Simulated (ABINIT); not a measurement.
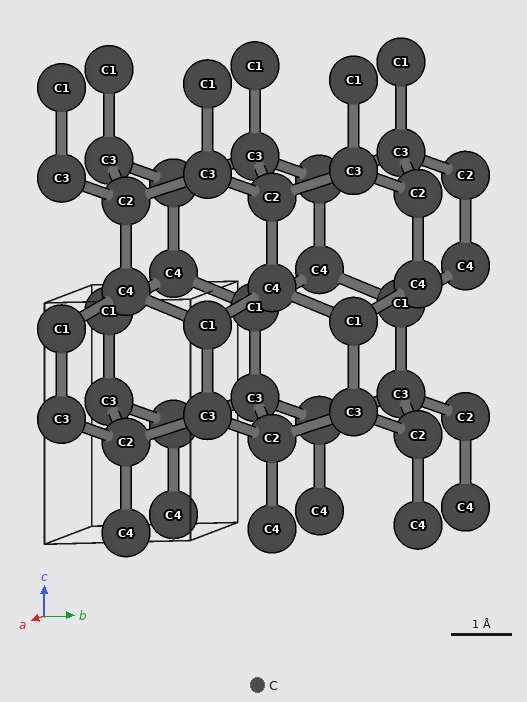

**Figure 1.** The structure (ball-and-stick view of the cell of the calculation, repeated 2 × 3 × 2, seen slightly off an axis; atoms are numbered from 1 in the order of the input). An atom can appear more than once, as a periodic image.

# C: phonon calculation (part 1 of 3)

C (P6₃/mmc, 4 atoms in the cell), computed with Kohn-Sham DFT of a periodic cell, LDA, PseudoDojo NC SR LDA v0.4.1 standard, no spin polarisation (ABINIT 10.8.3).

The structure derives from an entry of the Crystallography Open Database.

Input file
```
# Datasets
ndtset 3

# Pseudopotentials
pp_dirpath "./"
pseudos "C.upf"

# Structure
acell 3*1.0 Angstrom
rprim
     2.5221000000     0.0000000000     0.0000000000
    -1.2610500000     2.1842026709     0.0000000000
     0.0000000000     0.0000000000     4.1186000000
ntypat 1
znucl 6
natom 4
typat 1 1 1 1
xred
            2/3            1/3   0.9375000000
            1/3            2/3   0.4375000000
            2/3            1/3   0.5625000000
            1/3            2/3   0.0625000000

# Plane-wave basis
ecut 843.552974 eV

# k points
ngkpt 10 10 6
nshiftk 1
shiftk 0.0 0.0 0.5

# Exchange and correlation
ixc 7

# Bands and occupations
nband 8
occopt 1

# SCF cycle
nstep 80
diemac 6.0

# Output
prteig 0
prtebands 0
prtwf 0
prtden 0
prtpot 0

# Dataset 1: ground state
kptopt1 1
tolvrs1 1.0e-15
prtwf1 1

# Dataset 2: derivatives of the wave functions by k
iscf2 -3
rfelfd2 2
rfdir2 1 1 1
getwfk2 1
kptopt2 2
nqpt2 1
qpt2 0.0 0.0 0.0
tolwfr2 1.0e-18
prtwf2 1

# Dataset 3: response at q = 0 to electric field, atomic displacements
rfelfd3 3
rfphon3 1
rfatpol3 1 4
rfdir3 1 1 1
getwfk3 1
getddk3 2
kptopt3 2
nqpt3 1
qpt3 0.0 0.0 0.0
tolvrs3 1.0e-8
```

File mrgddb.in
```
merged_DDB
C
2
runo_DS1_DDB
runo_DS3_DDB
```

File anaddb.abi
```
ddb_filepath "merged_DDB"
output_file "anaddb.abo"
outdata_prefix "ana"
asr 1
chneut 1
dipdip 1
dieflag 1
enunit 0
nfreq 1
frmin 0.0
frmax 0.0
eivec 0
nph1l 1
qph1l 0.0 0.0 0.0 1.0
nph2l 3
qph2l
  1.0 0.0 0.0 0.0
  0.0 1.0 0.0 0.0
  0.0 0.0 1.0 0.0
```

Command:
```bash
mpirun --bind-to none -np 4 abinit run.abi > log 2>&1
mrgddb < mrgddb.in > mrgddb.log 2>&1
anaddb anaddb.abi > anaddb.log 2>&1
```

What the program printed
```
.Version 10.8.3 of ABINIT
 DATASET    1 : space group P6_3/m m c (#194); Bravais hP (primitive hexag.)
================================================================================
 Values of the parameters that define the memory need for DATASET  1.
     intxc =       0    ionmov =       0      iscf =       7    lmnmax =       4
     lnmax =       4     mgfft =      40  mpssoang =       2    mqgrid =    3001
     natom =       4  nloc_mem =       1    nspden =       1   nspinor =       1
    nsppol =       1      nsym =      24    n1xccc =    2501    ntypat =       1
    occopt =       1   xclevel =       1
       mpw =        1285          nfft =       23040          nkpt =          42
================================================================================
================================================================================

 DATASET    2 : space group P6_3/m m c (#194); Bravais hP (primitive hexag.)
================================================================================
 Values of the parameters that define the memory need for DATASET  2 (RF).
     intxc =       0      iscf =      -3    lmnmax =       4     lnmax =       4
     mgfft =      40  mpssoang =       2    mqgrid =    3001     natom =       4
  nloc_mem =       1    nspden =       1   nspinor =       1    nsppol =       1
      nsym =      24    n1xccc =    2501    ntypat =       1    occopt =       1
   xclevel =       1
      nfft =       23040          nkpt =         300
================================================================================
================================================================================

 DATASET    3 : space group P6_3/m m c (#194); Bravais hP (primitive hexag.)
================================================================================
 Values of the parameters that define the memory need for DATASET  3 (RF).
     intxc =       0      iscf =       7    lmnmax =       4     lnmax =       4
     mgfft =      40  mpssoang =       2    mqgrid =    3001     natom =       4
  nloc_mem =       1    nspden =       1   nspinor =       1    nsppol =       1
      nsym =      24    n1xccc =    2501    ntypat =       1    occopt =       1
   xclevel =       1
      nfft =       23040          nkpt =         300
================================================================================
================================================================================

--------------------------------------------------------------------------------
------------- Echo of variables that govern the present computation ------------
--------------------------------------------------------------------------------
 -outvars: echo values of preprocessed input variables --------
            acell      1.8897261259E+00  1.8897261259E+00  1.8897261259E+00 Bohr
              amu      1.20110000E+01
           diemac      6.00000000E+00
             ecut      3.10000000E+01 Hartree
           getddk1          0
           getddk2          0
           getddk3          2
           getwfk1          0
           getwfk2          1
           getwfk3          1
             iscf1          7
             iscf2         -3
             iscf3          7
              ixc           7
           jdtset        1    2    3
                       outvar_i_n : Printing only first  50 k-points.
           kptopt1          1
           kptopt2          2
           kptopt3          2
         kptrlatt       10    0    0      0   10    0      0    0    6
          kptrlen      4.66981561E+01
            natom           4
            nband1          8
            nband2          8
            nband3          8
           ndtset           3
            ngfft          24      24      40
             nkpt1         42
             nkpt2        300
             nkpt3        300
             nqpt1          0
             nqpt2          1
             nqpt3          1
            nstep          80
             nsym          24
           ntypat           1
        optdriver1          0
        optdriver2          1
        optdriver3          1
           prtden           0
        prtebands           0
           prteig           0
            prtwf1          1
            prtwf2          1
            prtwf3          0
           rfelfd1          0
           rfelfd2          2
           rfelfd3          3
           rfphon1          0
           rfphon2          0
           rfphon3          1
            rprim      2.5221000000E+00  0.0000000000E+00  0.0000000000E+00
                      -1.2610500000E+00  2.1842026709E+00  0.0000000000E+00
                       0.0000000000E+00  0.0000000000E+00  4.1186000000E+00
           shiftk      0.00000000E+00  0.00000000E+00  5.00000000E-01
          spgroup         194
           tolvrs1     1.00000000E-15
           tolvrs2     0.00000000E+00
           tolvrs3     1.00000000E-08
           tolwfr1     0.00000000E+00
           tolwfr2     1.00000000E-18
           tolwfr3     0.00000000E+00
            typat      1  1  1  1
                       outvars : Printing only first  50 k-points.
           xangst      1.2610500000E+00  7.2806755697E-01  3.8611875000E+00
                      -2.4164494970E-17  1.4561351139E+00  1.8018875000E+00
                       1.2610500000E+00  7.2806755697E-01  2.3167125000E+00
                      -2.4164494970E-17  1.4561351139E+00  2.5741250000E-01
            xcart      2.3830391311E+00  1.3758482838E+00  7.2965868958E+00
                      -4.5664277465E-17  2.7516965677E+00  3.4050738847E+00
                       2.3830391311E+00  1.3758482838E+00  4.3779521375E+00
                      -4.5664277465E-17  2.7516965677E+00  4.8643912639E-01
             xred      6.6666666667E-01  3.3333333333E-01  9.3750000000E-01
                       3.3333333333E-01  6.6666666667E-01  4.3750000000E-01
                       6.6666666667E-01  3.3333333333E-01  5.6250000000E-01
                       3.3333333333E-01  6.6666666667E-01  6.2500000000E-02
            znucl        6.00000

================================================================================

 chkinp: Checking input parameters for consistency, jdtset=   1.

 chkinp: Checking input parameters for consistency, jdtset=   2.

 chkinp: Checking input parameters for consistency, jdtset=   3.

================================================================================
== DATASET  1 ==================================================================

--- !DatasetInfo
iteration_state: {dtset: 1, }
dimensions: {natom: 4, nkpt: 42, mband: 8, nsppol: 1, nspinor: 1, nspden: 1, mpw: 1285, }
cutoff_energies: {ecut:  31.0, pawecutdg:  -1.0, }
electrons: {nelect:   1.60000000E+01, charge:   0.00000000E+00, occopt:   1.00000000E+00, tsmear:   1.00000000E-02, }
meta: {optdriver: 0, ionmov: 0, optcell: 0, iscf: 7, paral_kgb: 0, }
...

 Exchange-correlation functional for the present dataset will be:
  LDA: Perdew-Wang 92 LSD fit to Ceperley-Alder data - ixc=7
  J.P.Perdew and Y.Wang, PRB 45, 13244 (1992)

 Real(R)+Recip(G) space primitive vectors, cartesian coordinates (Bohr,Bohr^-1):
 R(1)=  4.7660783  0.0000000  0.0000000  G(1)=  0.2098161  0.1211374  0.0000000
 R(2)= -2.3830391  4.1275449  0.0000000  G(2)=  0.0000000  0.2422748  0.0000000
 R(3)=  0.0000000  0.0000000  7.7830260  G(3)=  0.0000000  0.0000000  0.1284847
 Unit cell volume ucvol=  1.5310926E+02 bohr^3
 Angles (23,13,12)=  9.00000000E+01  9.00000000E+01  1.20000000E+02 degrees

 getcut: wavevector=  0.0000  0.0000  0.0000  ngfft=  24  24  40
         ecut(hartree)=     31.000   => boxcut(ratio)=   2.00911

--- Pseudopotential description ------------------------------------------------
- pspini: atom type   1  psp file is ./C.upf
   6.00000   4.00000  180309                  znucl, zion, pspdat
12 -1012 1 -1 1234                            pspcod,pspxc,lmax,lloc,mmax
     nproj     2     2

   2.78465922E+02                                ecore*ucvol(ha*bohr**3)
--------------------------------------------------------------------------------

================================================================================

--- !BeginCycle
iteration_state: {dtset: 1, }
solver: {iscf: 7, nstep: 80, nline: 4, wfoptalg: 0, }
tolerances: {tolvrs: 1.00E-15, }
...

     iter   Etot(hartree)      deltaE(h)  residm     vres2
 ETOT  1  -24.083608594060    -2.408E+01 1.912E-01 6.435E+01
 ETOT  2  -24.117948498971    -3.434E-02 8.747E-05 4.922E-01
 ETOT  3  -24.118111886460    -1.634E-04 1.306E-05 5.869E-03
 ETOT  4  -24.118112894476    -1.008E-06 2.607E-07 1.248E-05
 ETOT  5  -24.118112898065    -3.589E-09 2.398E-08 2.063E-08
 ETOT  6  -24.118112898160    -9.568E-11 8.329E-10 2.025E-10
 ETOT  7  -24.118112898165    -4.373E-12 7.576E-11 1.053E-12
 ETOT  8  -24.118112898165    -2.345E-13 2.643E-12 4.896E-15
 ETOT  9  -24.118112898165    -2.096E-13 2.390E-13 2.162E-16

 At SCF step    9       vres2   =  2.16E-16 < tolvrs=  1.00E-15 =>converged.

 Cartesian components of stress tensor (hartree/bohr^3)
  sigma(1 1)=  8.31743939E-04  sigma(3 2)=  0.00000000E+00
  sigma(2 2)=  8.31743939E-04  sigma(3 1)=  0.00000000E+00
  sigma(3 3)= -2.55180060E-05  sigma(2 1)=  0.00000000E+00

--- !ResultsGS
iteration_state: {dtset: 1, }
comment   : Summary of ground state results
lattice_vectors:
- [  4.7660783,   0.0000000,   0.0000000, ]
- [ -2.3830391,   4.1275449,   0.0000000, ]
- [  0.0000000,   0.0000000,   7.7830260, ]
lattice_lengths: [   4.76608,    4.76608,    7.78303, ]
lattice_angles: [ 90.000,  90.000, 120.000, ] # degrees, (23, 13, 12)
lattice_volume:   1.5310926E+02
convergence: {deltae: -2.096E-13, res2:  2.162E-16, residm:  2.390E-13, diffor: null, }
etotal    :  -2.41181129E+01
entropy   :   0.00000000E+00
fermie    :   3.76431434E-01
cartesian_stress_tensor: # hartree/bohr^3
- [  8.31743939E-04,   0.00000000E+00,   0.00000000E+00, ]
- [  0.00000000E+00,   8.31743939E-04,   0.00000000E+00, ]
- [  0.00000000E+00,   0.00000000E+00,  -2.55180060E-05, ]
pressure_GPa:  -1.6064E+01
xred      :
- [  6.6667E-01,   3.3333E-01,   9.3750E-01,  C]
- [  3.3333E-01,   6.6667E-01,   4.3750E-01,  C]
- [  6.6667E-01,   3.3333E-01,   5.6250E-01,  C]
- [  3.3333E-01,   6.6667E-01,   6.2500E-02,  C]
cartesian_forces: # hartree/bohr
- [  2.11860130E-28,   8.96995021E-29,  -8.02199395E-04, ]
- [ -2.40108147E-28,  -4.07725010E-29,  -8.02199395E-04, ]
- [  9.88680605E-29,   1.54935504E-28,   8.02199395E-04, ]
- [ -7.06200432E-29,  -2.03862505E-28,   8.02199395E-04, ]
force_length_stats: {min:   8.02199395E-04, max:   8.02199395E-04, mean:   8.02199395E-04, }
...

 Integrated electronic density in atomic spheres:
 ------------------------------------------------
 Atom  Sphere_radius  Integrated_density
    1        2.00000          4.64960843
    2        2.00000          4.64960843
    3        2.00000          4.64960843
    4        2.00000          4.64960843
================================================================================

 ----iterations are completed or convergence reached----

 Mean square residual over all n,k,spin=   83.150E-17; max=  23.899E-14
 reduced coordinates (array xred) for    4 atoms
       0.666666666667      0.333333333333      0.937500000000
       0.333333333333      0.666666666667      0.437500000000
       0.666666666667      0.333333333333      0.562500000000
       0.333333333333      0.666666666667      0.062500000000
 rms dE/dt=  3.6047E-03; max dE/dt=  6.2435E-03; dE/dt below (all hartree)
    1      -0.000000000000      0.000000000000      0.006243538764
    2       0.000000000000     -0.000000000000      0.006243538764
    3      -0.000000000000     -0.000000000000     -0.006243538764
    4       0.000000000000      0.000000000000     -0.006243538764

 cartesian coordinates (angstrom) at end:
    1      1.26105000000000     0.72806755696667     3.86118750000000
    2     -0.00000000000000     1.45613511393333     1.80188750000000
    3      1.26105000000000     0.72806755696667     2.31671250000000
    4     -0.00000000000000     1.45613511393333     0.25741250000000
```
